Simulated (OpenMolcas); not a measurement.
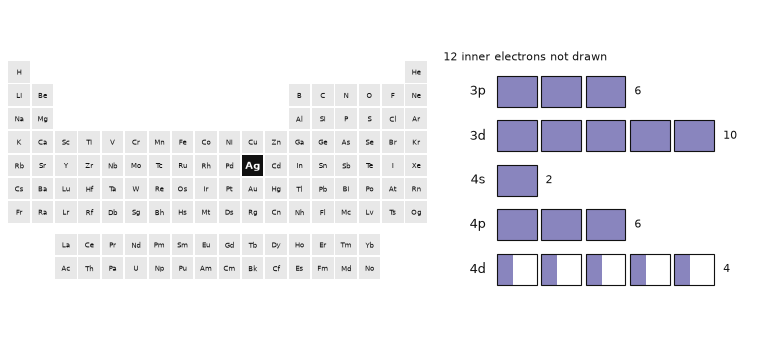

Left, the place of silver in the periodic table; right, the outer shells of the leading configuration of the lowest level: a box for each of the 2l + 1 orbitals, shaded by the share of the shell that is filled, with the electron count at the right.

Multiconfigurational calculation for Ag⁷⁺ (part 1 of 2)

Ag⁷⁺. Computed at this level: state-averaged CASSCF, active space 4 electrons in the shell 4d, basis ANO-R2, X2C scalar Hamiltonian, spin-orbit coupling by RASSI with atomic mean-field integrals (OpenMolcas).

## Input file
```
&GATEWAY
Coord
1

Ag 0.0 0.0 0.0
Basis=ANO-R2
Group=XYZ
NoMove
AngMom=0.0 0.0 0.0
AMFI
&SEWARD
&RASSCF
FileOrb=start.orb
Symmetry=1
Spin=5
nActEl=4 0 0
Inactive=9 9
Ras2=5 0
CIRoot=5 5 1
SDav=5
CIMx=300
Iter=120 100
PrWF=0.3
OrbListing=Nothing
MaxOrb=0
Atom
>>> COPY $Project.JobIph JOB001
&RASSCF
FileOrb=start.orb
Symmetry=1
Spin=3
nActEl=4 0 0
Inactive=9 9
Ras2=5 0
CIRoot=45 45 1
SDav=45
CIMx=300
Iter=120 100
PrWF=0.3
OrbListing=Nothing
MaxOrb=0
Atom
>>> COPY $Project.JobIph JOB002
&RASSCF
FileOrb=start.orb
Symmetry=1
Spin=1
nActEl=4 0 0
Inactive=9 9
Ras2=5 0
CIRoot=44 44 1
SDav=50
CIMx=300
Iter=120 100
PrWF=0.3
OrbListing=Nothing
MaxOrb=0
Atom
>>> COPY $Project.JobIph JOB003
&RASSI
NrOfJobIphs=3 5 35 13
1 2 3 4 5
1 2 3 4 5 6 7 8 9 10 11 12 13 14 15 16 17 18 19 20 21 22 23 24 25 26 27
28 29 30 31 32 33 34 35
1 2 3 4 5 6 7 8 9 10 11 12 13
IphNames
JOB001
JOB002
JOB003
EJob
SpinOrbit
DIPRint=1.0
SOCoupling=1000.0
Subsets=2
MEES
Property=10
'ANGMOM' 1 'ANGMOM' 2 'ANGMOM' 3 'MLTPL  1' 1 'MLTPL  1' 2 'MLTPL  1' 3
'AMFI' 1 'AMFI' 2 'AMFI' 3 'MLTPL  2' 6
SOProperty=3
'ANGMOM' 1 'ANGMOM' 2 'ANGMOM' 3
```

The file start.orb holds starting orbitals from an earlier step. A driver script formed the levels outside the program, from RASSI's spin-orbit matrix and the active-space energies, averaged over the components of each term or state.

Hardware: 1 thread of Arm Neoverse V1, 112 GiB of memory available, shared host.

Launched with:
```bash
OMP_NUM_THREADS=1 MOLCAS_MEM=2252 MOLCAS_PROJECT=a pymolcas a.inp > a.log  # once for each step of the input, in one work folder
```

## The program's output (extracts)
```
--- SEWARD ---
Basis set label: AG.ANO-R...7S5P4D2F1G.

      Electronic valence basis set:
      ------------------
      Associated Effective Charge  47.000000 au
      Associated Actual Charge     47.000000 au
      Nuclear Model: Finite nucleus - Gaussian distribution
        Gaussian exponent, Xi/bohr**(-2):  2.03890E+08

      Shell  nPrim  nBasis  Cartesian Spherical Contaminant
         s      23       7        X
         p      16       5        X
         d      12       4                 X
         f       6       2                 X
         g       5       1                 X
                  Relativistic X2C integrals
                  Atomic mean-field integrals
--- RASSCF ---
Wave function specifications:
      -----------------------------

      Number of closed shell electrons          36
      Number of electrons in active shells       4
      Max number of holes in RAS1 space          0
      Max nr of electrons in RAS3 space          0
      Number of inactive orbitals               18
      Number of active orbitals                  5
      Number of secondary orbitals              42
      Spin quantum number                      2.0
      State symmetry                             1
Orbital specifications:
      -----------------------

      Symmetry species                           1   2
                                                ag  au
      Frozen orbitals                            0   0
      Inactive orbitals                          9   9
      Active orbitals                            5   0
      RAS1 orbitals                              0   0
      RAS2 orbitals                              5   0
      RAS3 orbitals                              0   0
      Secondary orbitals                        22  20
      Deleted orbitals                           0   0
      Number of basis functions                 36  29
      Number of CSFs                             5
      Number of root(s) required                 5
      Iter CI   SX   CI       RASSCF       Energy    max ROT     max BLB   max BLB  Level Ln srch  Step   QN
          iter iter root      energy       change     param      element    value   shift minimum  type update
 Nr of preliminary CI iterations:   1
      Total energies have been shifted. Add                -5000.00 au
        1   1    2    0  -299.58953216    0.00E+00  -4.05E-08    9  16 1  1.87E-07   0.00   0.00    SX    NO
        2   1    1    0  -299.58953216   -4.55E-12   0.00E+00    9  16 1  6.01E-08   0.00   0.00    SX    NO
        3   1    1    0  -299.58953216   -1.82E-12   0.00E+00    9  16 1  6.01E-08   0.00   0.00    SX    NO
        4   1    1    0  -299.58953216    0.00E+00   0.00E+00    9  16 1  6.01E-08   0.00   0.00    SX    NO
      Convergence after  4 iterations
        5   1    1    0  -299.58953216    2.73E-12   0.00E+00    9  16 1  6.01E-08   0.00   0.00    SX    NO
      Natural orbitals and occupation numbers for root  1
      sym 1:   1.000000  -0.000000   1.000000   1.000000   1.000000
      Natural orbitals and occupation numbers for root  2
      sym 1:   0.000000   1.000000   1.000000   1.000000   1.000000
      Natural orbitals and occupation numbers for root  3
      sym 1:   1.000000   1.000000   1.000000   0.000000   1.000000
::    RASSCF root number  1 Total energy:  -5299.58953216
::    RASSCF root number  2 Total energy:  -5299.58953216
::    RASSCF root number  3 Total energy:  -5299.58953216
::    RASSCF root number  4 Total energy:  -5299.58953216
::    RASSCF root number  5 Total energy:  -5299.58953216
--- RASSCF ---
Wave function specifications:
      -----------------------------

      Number of closed shell electrons          36
      Number of electrons in active shells       4
      Max number of holes in RAS1 space          0
      Max nr of electrons in RAS3 space          0
      Number of inactive orbitals               18
      Number of active orbitals                  5
      Number of secondary orbitals              42
      Spin quantum number                      1.0
      State symmetry                             1
Orbital specifications:
      -----------------------

      Symmetry species                           1   2
                                                ag  au
      Frozen orbitals                            0   0
      Inactive orbitals                          9   9
      Active orbitals                            5   0
      RAS1 orbitals                              0   0
      RAS2 orbitals                              5   0
      RAS3 orbitals                              0   0
      Secondary orbitals                        22  20
      Deleted orbitals                           0   0
      Number of basis functions                 36  29
      Number of CSFs                            45
      Number of root(s) required                45
      Iter CI   SX   CI       RASSCF       Energy    max ROT     max BLB   max BLB  Level Ln srch  Step   QN
          iter iter root      energy       change     param      element    value   shift minimum  type update
 Nr of preliminary CI iterations:   1
      Total energies have been shifted. Add                -5000.00 au
        1   1    5    0  -299.41991759    0.00E+00  -6.03E-03   14  22 1 -1.20E-02*  0.00   0.00    SX    NO
        2   1    6    0  -299.42026470   -3.47E-04*  6.71E-04    9  15 2 -4.92E-03*  0.00   0.00    SX    NO
        3   1    5    0  -299.42027661   -1.19E-05*  2.10E-04    9  15 2  9.12E-04*  0.00   0.00    SX    NO
        4   1    5    0  -299.42027753   -9.29E-07*  5.37E-05    9  15 2 -3.34E-04*  0.00   0.00    SX    NO
        5   1    4    0  -299.42027762   -8.30E-08*  1.29E-05    9  15 2  9.39E-05   0.00   0.77    QN   YES
        6   1    2    0  -299.42027763   -8.30E-09   9.89E-08    9  16 1 -7.83E-07   0.00   1.00    QN   YES
      Convergence after  6 iterations
        7   1    2    0  -299.42027763    0.00E+00   9.89E-08    9  16 1 -1.94E-07   0.00   1.00    QN   YES
      Natural orbitals and occupation numbers for root  1
      sym 1:   0.462314   1.111838   0.916612   0.793309   0.715927
      Natural orbitals and occupation numbers for root  2
      sym 1:   1.000225   0.473380   0.626984   1.070696   0.828715
      Natural orbitals and occupation numbers for root  3
      sym 1:   0.466587   1.114468   0.923276   0.694107   0.801562
::    RASSCF root number  1 Total energy:  -5299.47714056
::    RASSCF root number  2 Total energy:  -5299.47714056
::    RASSCF root number  3 Total energy:  -5299.47714056
::    RASSCF root number  4 Total energy:  -5299.47714056
::    RASSCF root number  5 Total energy:  -5299.47714056
::    RASSCF root number  6 Total energy:  -5299.47714056
::    RASSCF root number  7 Total energy:  -5299.47714056
::    RASSCF root number  8 Total energy:  -5299.47714056
::    RASSCF root number  9 Total energy:  -5299.47714056
::    RASSCF root number 10 Total energy:  -5299.47714056
::    RASSCF root number 11 Total energy:  -5299.47714056
::    RASSCF root number 12 Total energy:  -5299.46265364
::    RASSCF root number 13 Total energy:  -5299.46265364
::    RASSCF root number 14 Total energy:  -5299.46265364
::    RASSCF root number 15 Total energy:  -5299.46034083
::    RASSCF root number 16 Total energy:  -5299.46034083
::    RASSCF root number 17 Total energy:  -5299.46034083
::    RASSCF root number 18 Total energy:  -5299.46034083
::    RASSCF root number 19 Total energy:  -5299.46034083
::    RASSCF root number 20 Total energy:  -5299.46034083
::    RASSCF root number 21 Total energy:  -5299.46034083
::    RASSCF root number 22 Total energy:  -5299.44986097
::    RASSCF root number 23 Total energy:  -5299.44986097
::    RASSCF root number 24 Total energy:  -5299.44986097
::    RASSCF root number 25 Total energy:  -5299.44986097
::    RASSCF root number 26 Total energy:  -5299.44986097
::    RASSCF root number 27 Total energy:  -5299.44986097
::    RASSCF root number 28 Total energy:  -5299.44986097
::    RASSCF root number 29 Total energy:  -5299.44986097
::    RASSCF root number 30 Total energy:  -5299.44986097
--- RASSCF ---
Wave function specifications:
      -----------------------------

      Number of closed shell electrons          36
      Number of electrons in active shells       4
      Max number of holes in RAS1 space          0
      Max nr of electrons in RAS3 space          0
      Number of inactive orbitals               18
      Number of active orbitals                  5
      Number of secondary orbitals              42
      Spin quantum number                      0.0
      State symmetry                             1
Orbital specifications:
      -----------------------

      Symmetry species                           1   2
                                                ag  au
      Frozen orbitals                            0   0
      Inactive orbitals                          9   9
      Active orbitals                            5   0
      RAS1 orbitals                              0   0
      RAS2 orbitals                              5   0
      RAS3 orbitals                              0   0
      Secondary orbitals                        22  20
      Deleted orbitals                           0   0
      Number of basis functions                 36  29
      Number of CSFs                            50
      Number of root(s) required                44
      Iter CI   SX   CI       RASSCF       Energy    max ROT     max BLB   max BLB  Level Ln srch  Step   QN
          iter iter root      energy       change     param      element    value   shift minimum  type update
 Nr of preliminary CI iterations:   1
      Total energies have been shifted. Add                -5000.00 au
        1   1    5    0  -299.36528788    0.00E+00  -1.86E-03   13  21 1 -3.68E-03*  0.00   0.00    SX    NO
        2   1    6    0  -299.36532836   -4.05E-05*  1.97E-04    9  15 2 -1.65E-03*  0.00   0.00    SX    NO
        3   1    5    0  -299.36532969   -1.32E-06*  6.25E-05    9  15 2  3.07E-04*  0.00   0.00    SX    NO
        4   1    4    0  -299.36532979   -1.05E-07*  1.62E-05    9  15 2 -1.12E-04*  0.00   0.00    SX    NO
        5   1    4    0  -299.36532980   -9.48E-09   3.90E-06    9  15 2  3.18E-05   0.00   0.77    QN   YES
      Convergence after  5 iterations
        6   1    4    0  -299.36532980   -9.57E-10   3.90E-06    9  16 1 -2.66E-07   0.00   0.77    QN   YES
      Natural orbitals and occupation numbers for root  1
      sym 1:   0.264577   1.136016   0.870147   0.696084   1.033176
      Natural orbitals and occupation numbers for root  2
      sym 1:   0.888235   1.142796   0.642072   0.342371   0.984527
      Natural orbitals and occupation numbers for root  3
      sym 1:   1.113950   0.738275   0.274029   1.012044   0.861702
::    RASSCF root number  1 Total energy:  -5299.42109089
::    RASSCF root number  2 Total energy:  -5299.42109089
::    RASSCF root number  3 Total energy:  -5299.42109089
::    RASSCF root number  4 Total energy:  -5299.42109089
::    RASSCF root number  5 Total energy:  -5299.42109089
::    RASSCF root number  6 Total energy:  -5299.42109089
::    RASSCF root number  7 Total energy:  -5299.42109089
::    RASSCF root number  8 Total energy:  -5299.42109089
::    RASSCF root number  9 Total energy:  -5299.42109089
::    RASSCF root number 10 Total energy:  -5299.42109089
::    RASSCF root number 11 Total energy:  -5299.42109089
::    RASSCF root number 12 Total energy:  -5299.42109089
::    RASSCF root number 13 Total energy:  -5299.42109089
::    RASSCF root number 14 Total energy:  -5299.41046691
::    RASSCF root number 15 Total energy:  -5299.41046691
::    RASSCF root number 16 Total energy:  -5299.41046691
::    RASSCF root number 17 Total energy:  -5299.41046691
::    RASSCF root number 18 Total energy:  -5299.41046691
::    RASSCF root number 19 Total energy:  -5299.41046691
::    RASSCF root number 20 Total energy:  -5299.41046691
::    RASSCF root number 21 Total energy:  -5299.41046691
::    RASSCF root number 22 Total energy:  -5299.41046691
::    RASSCF root number 23 Total energy:  -5299.38177667
::    RASSCF root number 24 Total energy:  -5299.37042448
::    RASSCF root number 25 Total energy:  -5299.37042448
::    RASSCF root number 26 Total energy:  -5299.37042448
::    RASSCF root number 27 Total energy:  -5299.37042448
::    RASSCF root number 28 Total energy:  -5299.37042448
::    RASSCF root number 29 Total energy:  -5299.33935876
::    RASSCF root number 30 Total energy:  -5299.33935876
```

(Continued in part 2.) Outcome of the run: converged.

The OpenMolcas run behind this took 28 s of wall time on one thread of Arm Neoverse V1. The machine was shared, so the time is rough.
